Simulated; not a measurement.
## KCo2Se2: which magnetic order is lowest

Aim: find out whether KCo2Se2 carries moments, and which collinear order costs least.

Calculated with an electronic-structure code; PBEsol with U = 3.5 eV on Co d; plane-wave spin-polarised DFT, collinear, default PAW files, self-consistent single point.

**1. Set-up**

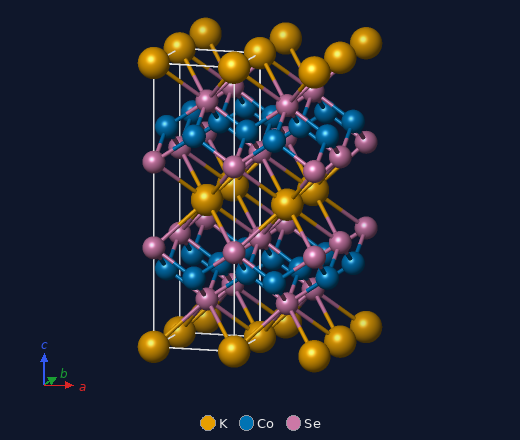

The starting structure, seen slightly off an axis (potassium orange, cobalt blue, selenium pink). 2×2×1 cells are drawn. This picture shows the conventional cell, with its axes. Some periodic images of atoms are drawn too.

**2. Order 1, typed as ferro ++**

A self-consistent run from these starting moments shows which magnetic state they lead to.

All moments start parallel, the simplest order.

The input, input.yaml:

```yaml
crystal:
  lattice:
    - [-1.948806, 1.948806, 6.67027]
    - [1.948806, -1.948806, 6.67027]
    - [1.948806, 1.948806, -6.67027]
  atoms:
    - { symbol: K, position: [0.0, 0.0, 0.0] }
    - { symbol: Co, position: [0.25, 0.75, 0.5], spin: 3.0 }
    - { symbol: Co, position: [0.75, 0.25, 0.5], spin: 3.0 }
    - { symbol: Se, position: [0.349074, 0.349074, 0.0] }
    - { symbol: Se, position: [0.650926, 0.650926, 0.0] }
magnetization:
  spin_polarized: true
kpoints:
  mp_grid: { grid: [12, 12, 12] }
hamiltonian:
  xc: pbesol
  hubbard:
    sites: [{ species: Co, l: d, u_eff: 3.5 }]
    projectors: ortho-atomic
scf:
  occupations: { method: fermi_dirac, width: 0.05 }
checkpoint:
  write: ground.run
  compress: false
  write_wavefunctions: false
  write_every: 100000
```

On the command line:

```console
dft run input.yaml --threads 4 --pin off --max-ram 8192MiB --backend cpu --events-out ev --progress --plain --runs-dir out
```

Numbers of over 12 decimals in the logs are rounded to 6 here.

Log:

```text
basis.fft_grid_basis auto: the FFT boxes are laid along the combinations [[1, 0, 1], [0, 1, 1], [0, 0, 1]] of the cell's own vectors, 3.898, 3.898 and 7.217 Å long. The dense box has 27×27×50 points. Along the cell's own vectors, as sized, it would have 50×50×50, 3.43 times as many. Of the 16 symmetry operations that the crystal satisfies within crystal.symmetry.tolerance (time reversal apart; of a slab, those that k [...]
Engine: dft, x86_64-unknown-linux-gnu
Pseudopotentials: kind: paw
Pseudopotential: K, paw, valence charge 9, recommended cutoff 420 eV (normal), K.paw
Pseudopotential: Co, paw, valence charge 17, recommended cutoff 420 eV (normal), Co.paw
Pseudopotential: Se, paw, valence charge 16, recommended cutoff 420 eV (normal), Se.paw
Functional definition: PBEsol
  exchange = pbesol_x
  correlation = pbesol_c
Crystal: 5 atoms, lattice volume = 101.331 Å³
Basis set: ecut = 420 eV, 1971 PW (Γ), FFT grids on a1+a3, a2+a3, a3
Bands: 49, of which v1, the nominal top of the filled ones, is band 38 counted from 1 (37 counted from 0)
Symmetry: 16 space group operations
Space group: I4/mmm (ITA 139), of the structure as read, at distance tolerance 4.7e-5 Å
Magnetic group: BNS 139.531 (UNI 1191), of the structure as read, at distance tolerance 4.7e-5 Å
k-points: 163 of 1728
Non-local potential: K, projectors of the file, l = 0: 3, l = 1: 2, l = 2: 2
Non-local potential: Co, projectors of the file, l = 0: 3, l = 1: 2, l = 2: 3, l = 3: 1
Non-local potential: Se, projectors of the file, l = 0: 2, l = 1: 2, l = 2: 3, l = 3: 1
PAW form: soft (Blöchl's): semilocal exchange-correlation on the pseudo side does not see the compensation charge
PAW frozen core: K, regenerated for the run's functional, and the local potential with it (the file was generated under x = pbe(κ = 0.804, μ = 0.219515), c = pbe(β = 0.066725))
PAW frozen core: Co, regenerated for the run's functional, and the local potential with it (the file was generated under x = pbe(κ = 0.804, μ = 0.219515), c = pbe(β = 0.066725))
PAW frozen core: Se, regenerated for the run's functional, and the local potential with it (the file was generated under x = pbe(κ = 0.804, μ = 0.219515), c = pbe(β = 0.066725))
PAW one-centre angular grid: K, 110 points (default); XC on 64 Gauss nodes
PAW one-centre angular grid: Co, 590 points (default); XC on 64 Gauss nodes
PAW one-centre angular grid: Se, 590 points (default); XC on 64 Gauss nodes
Initial density: superposition of atomic densities (chi_scale 0.1, normalization cell, long waves kept (reshape's long-wave potential 0.05 eV rms))
Starting moments: Σ|m| = 6 μB on 2 of 5 sites
Initial wavefunctions: pseudopotential atomic-orbital guess
Functional: x = pbesol(κ = 0.804, μ = 0.123457), c = pbesol(β = 0.046)
SCF iter   1: F=—  HF=-22551.977743 eV  |F-HF|=—  |Δ(HF+E_count)|=         —  Δρ=2.05e-1 (↑3.48e-2 ↓2.05e-1)  dr2=4.57e1  dr2_m=9.42e0  M=2.643 μB ∫|m|=2.706 μB  β_m=0.30  ethr=3.10e-3  ⟨swp⟩=7.8  Hψ=63483  notcnv=0  defer=19
preconditioner: auto → Kerker (q_TF=auto, 2.595 Å⁻¹)  [metal: Δε(μ)=0.003 eV  Ē_g=11.482 eV  σ=0.050 eV  W_gap=0.01  n_scr=32 (ndim 8)  ℏωp=22.4 eV  f_vac=0.035  D(μ)=2.51/eV (n_scr^D=12)]
spin=Collinear: Kerker preconditioning applied to the charge; magnetization (m = ρ↑ − ρ↓) channel mixes plain (no charge-response kernel on spin).
SCF iter   2: F=—  HF=-22548.691283 eV  |F-HF|=—  |Δ(HF+E_count)|=    3.29e0  Δρ=4.43e-2 (↑4.43e-2 ↓3.08e-2)  dr2=2.54e0  dr2_m=2.49e-1  M=4.394 μB ∫|m|=4.493 μB  β_m=0.30  ethr=3.10e-3  ⟨swp⟩=3.2  Hψ=37476  notcnv=0  defer=1186
SCF iter   3: F=—  HF=-22548.295233 eV  |F-HF|=—  |Δ(HF+E_count)|=   3.96e-1  Δρ=3.23e-2 (↑2.50e-2 ↓3.23e-2)  dr2=1.65e0  dr2_m=5.33e-1  M=3.955 μB ∫|m|=4.057 μB  β_m=0.30  ethr=3.10e-3  ⟨swp⟩=2.5  Hψ=24942  notcnv=0  defer=1147
SCF iter   4: F=—  HF=-22548.008027 eV  |F-HF|=—  |Δ(HF+E_count)|=   2.87e-1  Δρ=2.01e-2 (↑1.26e-2 ↓2.01e-2)  dr2=8.29e-1  dr2_m=6.32e-2  M=4.641 μB ∫|m|=4.752 μB  β_m=1.00  ethr=2.20e-3  ⟨swp⟩=3.1  Hψ=26054  notcnv=0  defer=1147
SCF iter   5: F=—  HF=-22548.032760 eV  |F-HF|=—  |Δ(HF+E_count)|=   2.47e-2  Δρ=1.00e-2 (↑1.00e-2 ↓6.93e-3)  dr2=2.48e-1  dr2_m=9.88e-3  M=4.561 μB ∫|m|=4.710 μB  β_m=0.30  ethr=1.11e-3  ⟨swp⟩=2.1  Hψ=20791  notcnv=0  defer=1156
SCF iter   6: F=—  HF=-22548.074619 eV  |F-HF|=—  |Δ(HF+E_count)|=   4.19e-2  Δρ=1.58e-2 (↑4.78e-3 ↓1.58e-2)  dr2=1.35e-1  dr2_m=7.40e-2  M=4.344 μB ∫|m|=4.488 μB  β_m=0.30  ethr=3.30e-4  ⟨swp⟩=3.0  Hψ=31110  notcnv=0  defer=1169
SCF iter   7: F=—  HF=-22548.140376 eV  |F-HF|=—  |Δ(HF+E_count)|=   6.58e-2  Δρ=8.16e-3 (↑3.59e-3 ↓8.16e-3)  dr2=1.37e-2  dr2_m=2.98e-2  M=4.389 μB ∫|m|=4.535 μB  β_m=1.00  ethr=1.80e-4  ⟨swp⟩=2.4  Hψ=25089  notcnv=0  defer=1199
SCF iter   8: F=—  HF=-22548.217746 eV  |F-HF|=—  |Δ(HF+E_count)|=   7.74e-2  Δρ=4.63e-3 (↑1.01e-3 ↓4.63e-3)  dr2=9.19e-3  dr2_m=3.99e-3  M=4.371 μB ∫|m|=4.520 μB  β_m=0.30  ethr=1.82e-5  ⟨swp⟩=2.0  Hψ=29827  notcnv=0  defer=1202
SCF iter   9: F=—  HF=-22548.280802 eV  |F-HF|=—  |Δ(HF+E_count)|=   6.31e-2  Δρ=3.56e-3 (↑2.08e-3 ↓3.56e-3)  dr2=1.75e-3  dr2_m=6.91e-3  M=4.360 μB ∫|m|=4.506 μB  β_m=0.30  ethr=1.23e-5  ⟨swp⟩=2.0  Hψ=29534  notcnv=0  defer=1202
Mixer restart at iter 9: flushing history
spin-set hold released at iteration 9 (site moments contracting): the magnetisation degrees of freedom join the quasi-Newton model from the next iteration; the mixer history was flushed
[...]
SCF 1 converged in 21 iterations: F = -22548.534528 eV  dr2 = 8.73e-9
  greatest PAW one-centre occupation: 1.003 electrons in one spin orbital (limit 2), on the Co atom at site 2 (counted from 0), in its partial waves of l = 1
Symmetry: 4 space group operations
k-points: 280 of 1728 (time reversal used)
Initial density: read from a saved state, or passed on in memory by an earlier SCF of this step, an earlier step, the calling program or the single point that the run made first
Starting moments: Σ|m| = 6 μB on 2 of 5 sites; this step starts from the density that it was given
Initial wavefunctions: those read from a saved state, or passed on in memory by an earlier step or the calling program
[...]
preconditioner: auto → Kerker (q_TF=auto, 2.595 Å⁻¹)  [metal: Δε(μ)=0.011 eV  Ē_g=11.109 eV  σ=0.050 eV  W_gap=0.05  n_scr=32 (ndim 8)  ℏωp=22.4 eV  f_vac=0.079  D(μ)=2.00/eV (n_scr^D=12)]
spin=Collinear: Kerker preconditioning applied to the charge; magnetization (m = ρ↑ − ρ↓) channel mixes plain (no charge-response kernel on spin).
[...]
SCF iter   5: F=—  HF=-22548.647269 eV  |F-HF|=—  |Δ(HF+E_count)|=   4.95e-4  Δρ=6.51e-5 (↑6.51e-5 ↓5.64e-5)  dr2=9.48e-6  dr2_m=1.28e-6  M=3.329 μB ∫|m|=3.605 μB  ethr=9.43e-7  ⟨swp⟩=1.0  Hψ=72894  notcnv=0
SCF iter   6: F=—  HF=-22548.647284 eV  |F-HF|=—  |Δ(HF+E_count)|=   1.52e-5  Δρ=1.76e-5 (↑8.69e-6 ↓1.76e-5)  dr2=2.35e-7  dr2_m=9.45e-8  M=3.327 μB ∫|m|=3.605 μB  ethr=2.51e-8  ⟨swp⟩=1.0  Hψ=77255  notcnv=0
SCF iter   7: F=-22548.647285 eV  HF=-22548.647285 eV  |F-HF|=2.63e-8  |Δ(HF+E_count)|=   5.33e-7  Δρ=4.40e-6 (↑4.40e-6 ↓3.42e-6)  dr2=2.39e-8  dr2_m=2.13e-9  M=3.326 μB ∫|m|=3.604 μB  ethr=1.33e-10  ⟨swp⟩=1.1  Hψ=78527  notcnv=0
SCF iter   8: F=-22548.647285 eV  HF=-22548.647285 eV  |F-HF|=2.62e-8  |Δ(HF+E_count)|=  2.18e-11  Δρ=4.39e-6 (↑4.39e-6 ↓3.42e-6)  dr2=2.38e-8  dr2_m=2.12e-9  M=3.326 μB ∫|m|=3.604 μB  ethr=3.18e-11  ⟨swp⟩=1.7  Hψ=84506  notcnv=0
SCF 2 converged in 8 iterations: F = -22548.647285 eV  dr2 = 2.38e-8
  greatest PAW one-centre occupation: 1.003 electrons in one spin orbital (limit 2), on the Co atom at site 1 (counted from 0), in its partial waves of l = 1
iter 1 solved again at ethr=3.17e-11 eV; its pass at ethr=3.10e-3 eV (dr2=2.38e-8 eV) is discarded
SCF iter   1: F=—  HF=-22548.647285 eV  |F-HF|=—  |Δ(HF+E_count)|=         —  Δρ=4.39e-6 (↑4.39e-6 ↓3.42e-6)  dr2=2.38e-8  dr2_m=2.12e-9  M=3.326 μB ∫|m|=3.604 μB  β_m=0.30  ethr=3.17e-11  ⟨swp⟩=1.9  Hψ=90072  notcnv=0
preconditioner: auto → Kerker (q_TF=auto, 2.595 Å⁻¹)  [metal: Δε(μ)=0.001 eV  Ē_g=11.035 eV  σ=0.050 eV  W_gap=0.00  n_scr=32 (ndim 8)  ℏωp=22.4 eV  f_vac=0.079  D(μ)=2.14/eV (n_scr^D=12)]
spin=Collinear: Kerker preconditioning applied to the charge; magnetization (m = ρ↑ − ρ↓) channel mixes plain (no charge-response kernel on spin).
SCF iter   2: F=-22548.647285 eV  HF=-22548.647285 eV  |F-HF|=1.81e-9  |Δ(HF+E_count)|=   5.92e-9  Δρ=2.47e-6 (↑1.81e-6 ↓2.47e-6)  dr2=5.84e-9  dr2_m=1.50e-9  M=3.326 μB ∫|m|=3.604 μB  ethr=3.17e-11  ⟨swp⟩=5.3  Hψ=77659  notcnv=0
SCF 3 converged in 2 iterations: F = -22548.647285 eV  dr2 = 5.84e-9
Symmetry: 2 space group operations
k-points: 476 of 1728 (time reversal used)
iter 1 solved again at ethr=7.79e-12 eV; its pass at ethr=1.33e-6 eV (dr2=5.84e-9 eV) is discarded
SCF iter   1: F=—  HF=-22548.647285 eV  |F-HF|=—  |Δ(HF+E_count)|=         —  Δρ=2.47e-6 (↑1.81e-6 ↓2.47e-6)  dr2=5.84e-9  dr2_m=1.50e-9  M=3.326 μB ∫|m|=3.604 μB  ethr=7.79e-12  ⟨swp⟩=1.0  Hψ=199960  notcnv=0
spin=Collinear: Kerker preconditioning applied to the charge; magnetization (m = ρ↑ − ρ↓) channel mixes plain (no charge-response kernel on spin).
SCF iter   2: F=-22548.647285 eV  HF=-22548.647285 eV  |F-HF|=6.28e-9  |Δ(HF+E_count)|=   5.54e-9  Δρ=1.58e-6 (↑1.36e-6 ↓1.58e-6)  dr2=7.28e-9  dr2_m=3.26e-10  M=3.326 μB ∫|m|=3.604 μB  ethr=7.79e-12  ⟨swp⟩=1.0  Hψ=160872  notcnv=0
SCF 4 converged in 2 iterations: F = -22548.647285 eV  dr2 = 7.28e-9
SCF converged after 2 iterations
Stability not told: the lowest value that the SCF's own minimisation read on its close, 9.0e-2 (residual 2.7e-3), is positive but too near zero to vouch for directions that it does not look along: no lower mode is shown, and none is ruled out
Magnetization: 3.3261 μB (39.1630 up, 35.8370 down)
Absolute magnetization: 3.6017 μB (∫|ρ↑−ρ↓|, with the PAW one-centre terms)
Spin contamination: 0.2520 ħ² per cell (⟨S²⟩ above its minimum at these occupations)
Per-site moments (μB) at R_I (Å): [(0.012748, 1.407925), (1.603886, 0.971325), (1.603886, 0.971325), (-0.034453, 0.971325), (-0.034453, 0.971325)]
Free energy (F): -22548.647285 eV
Harris-Foulkes:  -22548.647285 eV  (|F-HF|=1.81e-9)
Internal energy: -22548.629323 eV  (E = F + TS)
E sigma→0 (E₀):  -22548.638304 eV
Entropy (-TS):   -0.017962 eV (-3.592 meV/atom)
Fermi energy:    9.699974 eV
--- Per-component energies (eV) ---
  E_band       = -1567.862343
  E_kinetic    = 1399.116399
  E_local      = -16004.584339  (includes V_loc(G=0)·N_el)
  E_nonlocal   = -233.268458
  E_hartree    = 7326.477332
  E_xc         = -653.832941
  E_vxc        = -766.573264  (∫ρ·V_xc dr)
  E_hubbard    = 2.606917  (on-site DFT+U / exact-exchange correction)
  E_vhub       = -22.426494  (the Hubbard potential's part of the band-sum identity)
  E_paw        = -7478.120844  (= ΣΔE_a)
  E_vpaw       = -593.081776  (= ΣTr[D̂ρ^β])
  E_aug_tail   = -0.001057  (compensation charges beyond the density's cutoff)
  E_ewald      = -6909.523957
  E_core_change = 2.501625  (= ΣΔE_core)
  E_smearing   = -0.017962  (= −TS)
  E_closure    = -0.000000  (closes the sum)
  Σ components = -22548.647285   (vs F -22548.647285, Δ=0.00e0)
--- Band table (eV; the first three rows and the last of 560) ---
  k-point 0 ↑: bands = [... 34 lower, 7.5151, 7.8060, 8.2152, 10.4082, 10.4249, 10.4972, 11.4907, 13.2615, ... 7 higher]
  k-point 1 ↑: bands = [... 34 lower, 7.4341, 7.6924, 8.2915, 10.0285, 10.1740, 10.3429, 12.1437, 13.6467, ... 7 higher]
  k-point 2 ↑: bands = [... 34 lower, 7.3316, 7.3330, 8.3816, 9.5423, 9.5997, 10.1316, 13.1275, 14.4562, ... 7 higher]
  k-point 279 ↓: bands = [... 34 lower, 9.3337, 9.4927, 11.4631, 12.2000, 12.5531, 12.9449, 13.2536, 13.4024, ... 7 higher]
Occupation matrices written to <dir>
```

The job ended after 5.4 min (4 threads of Intel Xeon Platinum 8559C (Emerald Rapids), shared host; peak memory 7.1 GiB; 21 min of CPU time).

The column dr2 measures how far the density is from self-consistency, as an energy; F and HF (Harris–Foulkes) agree once it is small.

Site moment by atom:

| atom | site moment (μB) |
| --- | --- |
| K1 | 0.01 |
| Co2 | 1.60 |
| Co3 | 1.60 |
| Se4 | -0.03 |
| Se5 | -0.03 |

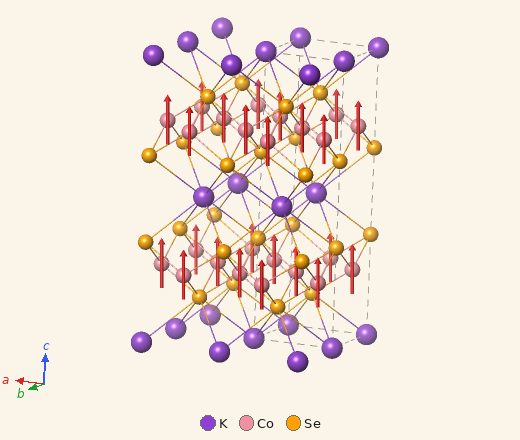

Site moment as arrows, the longest 1.60 μB. Up and down stand for the sign. Arrows give size and sign along the axis of quantisation, drawn up and down the page. 2×2×1 conventional cells are drawn. Some periodic images of atoms are drawn too.

The run ends ferromagnetic, with moments up to 1.60 μB.

**3. Start 2: antiferro +−**

Now an order with opposed moments, at the same cutoff and smearing.

The shells start from the occupation matrices of the lowest run so far, in the hope that the orders share one orbital state.

The input, input.yaml:

```yaml
crystal:
  lattice:
    - [-1.948806, 1.948806, 6.67027]
    - [1.948806, -1.948806, 6.67027]
    - [1.948806, 1.948806, -6.67027]
  atoms:
    - { symbol: K, position: [0.0, 0.0, 0.0] }
    - { symbol: Co, position: [0.25, 0.75, 0.5], spin: 3.0 }
    - { symbol: Co, position: [0.75, 0.25, 0.5], spin: -3.0 }
    - { symbol: Se, position: [0.349074, 0.349074, 0.0] }
    - { symbol: Se, position: [0.650926, 0.650926, 0.0] }
magnetization:
  spin_polarized: true
kpoints:
  mp_grid: { grid: [12, 12, 12] }
hamiltonian:
  xc: pbesol
  hubbard:
    occupation_matrices:
      a1_more:
        matrix:
          - [0.9729, -0.0003, 0.0, -0.002, 0.0]
          - [-0.0003, 0.942, 0.0, 0.0134, 0.0]
          - [0.0, 0.0, 0.9353, 0.0, -0.0086]
          - [-0.002, 0.0134, 0.0, 0.9441, 0.0]
          - [0.0, 0.0, -0.0086, 0.0, 0.9749]
      a1_less:
        matrix:
          - [0.9427, 0.0042, 0.0, 0.0129, 0.0]
          - [0.0042, 0.3677, 0.0, -0.3263, 0.0]
          - [0.0, 0.0, 0.4817, 0.0, 0.3443]
          - [0.0129, -0.3263, 0.0, 0.7048, 0.0]
          - [0.0, 0.0, 0.3443, 0.0, 0.6312]
      a2_more:
        matrix:
          - [0.9729, 0.0003, 0.0, -0.002, 0.0]
          - [0.0003, 0.942, 0.0, -0.0134, 0.0]
          - [0.0, 0.0, 0.9353, 0.0, 0.0086]
          - [-0.002, -0.0134, 0.0, 0.9441, 0.0]
          - [0.0, 0.0, 0.0086, 0.0, 0.9749]
      a2_less:
        matrix:
          - [0.9427, -0.0042, 0.0, 0.0129, 0.0]
          - [-0.0042, 0.3677, 0.0, 0.3263, 0.0]
          - [0.0, 0.0, 0.4817, 0.0, -0.3443]
          - [0.0129, 0.3263, 0.0, 0.7048, 0.0]
          - [0.0, 0.0, -0.3443, 0.0, 0.6312]
    sites:
      - { site: 1, l: d, u_eff: 3.5, starting_ns: [{ spin: up, occupation_matrix: a1_more }, { spin: down, occupation_matrix: a1_less }] }
      - { site: 2, l: d, u_eff: 3.5, starting_ns: [{ spin: up, occupation_matrix: a2_less }, { spin: down, occupation_matrix: a2_more }] }
    projectors: ortho-atomic
scf:
  occupations: { method: fermi_dirac, width: 0.05 }
  lower_state_search: "off"
checkpoint:
  write: ground.run
  compress: false
  write_wavefunctions: false
  write_every: 100000
```

Log:

```text
Warning: crystal.symmetry: narrowed to the stabiliser of the occupation matrices — unitary ops 8 → 2, anti-unitary 8 → 2; lowered by the specified shells (site 1, l: d), (site 2, l: d); largest admitted image defect 4.4e-16, smallest excluded 3.4e-1 — at a splitting's scale: the group the occupation matrices' own texture admits
[...]
Crystal: 5 atoms, lattice volume = 101.331 Å³
Basis set: ecut = 420 eV, 1971 PW (Γ), FFT grids on a1+a3, a2+a3, a3
Bands: 49, of which v1, the nominal top of the filled ones, is band 38 counted from 1 (37 counted from 0)
Symmetry: 2 space group operations
k-points: 476 of 1728 (time reversal used)
[...]
Starting moments: Σ|m| = 6 μB on 2 of 5 sites
[...]
SCF iter   1: F=—  HF=-22553.276915 eV  |F-HF|=—  |Δ(HF+E_count)|=         —  Δρ=1.54e-1 (↑1.54e-1 ↓1.54e-1)  dr2=4.80e1  dr2_m=1.04e1  M=0.000 μB ∫|m|=2.337 μB  β_m=0.30  ethr=3.10e-3  ⟨swp⟩=6.6  Hψ=177281  notcnv=0  defer=575
[...]
SCF iter  50: F=-22548.759775 eV  HF=-22548.759775 eV  |F-HF|=1.64e-8  |Δ(HF+E_count)|=   1.77e-7  Δρ=4.78e-6 (↑4.78e-6 ↓2.59e-6)  dr2=3.36e-8  dr2_m=2.99e-9  M=0.000 μB ∫|m|=4.080 μB  ethr=1.18e-10  ⟨swp⟩=1.0  Hψ=130439  notcnv=0
WARN: hamiltonian.hubbard: on 2 of 4 specified blocks the occupation matrix of this SCF's result fails the test of the specified filling. At site 1 ↓ (sites count from 0 in the list of atoms of the cell that this SCF solves) the least filled combination of the orbitals specified full has occupation 0.310, and the fullest combination of the orbitals specified empty has occupation 0.597; the filling counts as kept wher [...]
SCF 1 converged in 50 iterations: F = -22548.759775 eV  dr2 = 3.36e-8
[...]
SCF converged after 50 iterations
Magnetization: 0.0000 μB (37.5000 up, 37.5000 down)
Absolute magnetization: 4.0779 μB (∫|ρ↑−ρ↓|, with the PAW one-centre terms)
[...]
Per-site moments (μB) at R_I (Å): [(2.642779002522363e-7, 1.407925), (1.828640, 0.971325), (-1.828613, 0.971325), (0.026817, 0.971325), (-0.026819, 0.971325)]
Free energy (F): -22548.759775 eV
[...]
Internal energy: -22548.746803 eV  (E = F + TS)
E sigma→0 (E₀):  -22548.753289 eV
Entropy (-TS):   -0.012971 eV (-2.594 meV/atom)
Fermi energy:    10.102635 eV
[...]
--- Specified on-site occupations, and those of the state reported ---
  electrons in the specified blocks: 15.7946 specified, 15.6713 found
  site 2 (l=d) ↑: largest change of an orbital's occupation 0.6530; electrons 3.1281 specified, 2.9771 found; spectral distance 0.1735
  site 1 (l=d) ↓: largest change of an orbital's occupation 0.6527; electrons 3.1281 specified, 2.9771 found; spectral distance 0.1735
[...]
Occupation matrices written to <dir>
```

Run time: 4.3 min. Hardware: 4 threads; peak memory 3.7 GiB.

Site moment by atom:

| atom | site moment (μB) |
| --- | --- |
| K1 | 0.00 |
| Co2 | 1.83 |
| Co3 | -1.83 |
| Se4 | 0.03 |
| Se5 | -0.03 |

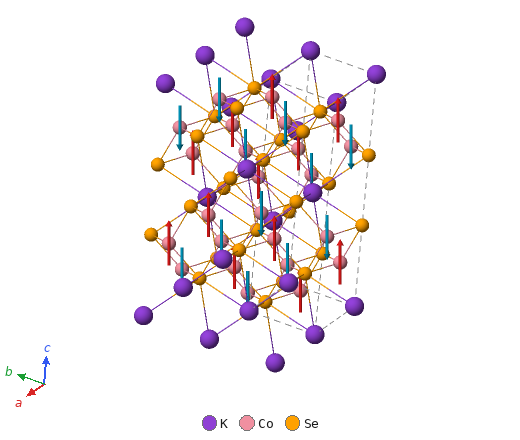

Site moment as arrows, the longest 1.83 μB. Up and down stand for the sign. Arrows give size and sign along the axis of quantisation, drawn up and down the page. The two directions have two colours. 2×2×1 conventional cells are drawn. Some periodic images of atoms are drawn too.

The program warns that the typed orbital occupations were not kept in this run.

The run ends antiferromagnetic, with moments up to 1.83 μB, 22.5 meV an atom below the first run in free energy.

[end of part 1 of 2]

[Logs and program files are shortened in this print: banners, set-up blocks, solver, clock and traceback lines can be left out without a mark of their own.]

[Logs are printed without paths, hosts, clocks, repeated set-up lines and the standing remarks that a program may print on its own settings, such as how far it seeks lower states.]

[Hosts, paths, dates, database ids (printed as entryN), source tags and the programs' standing remarks are cut or masked in the printed files.]

[Where a cell is said to come from a database of computed structures, the database is the Materials Project.]
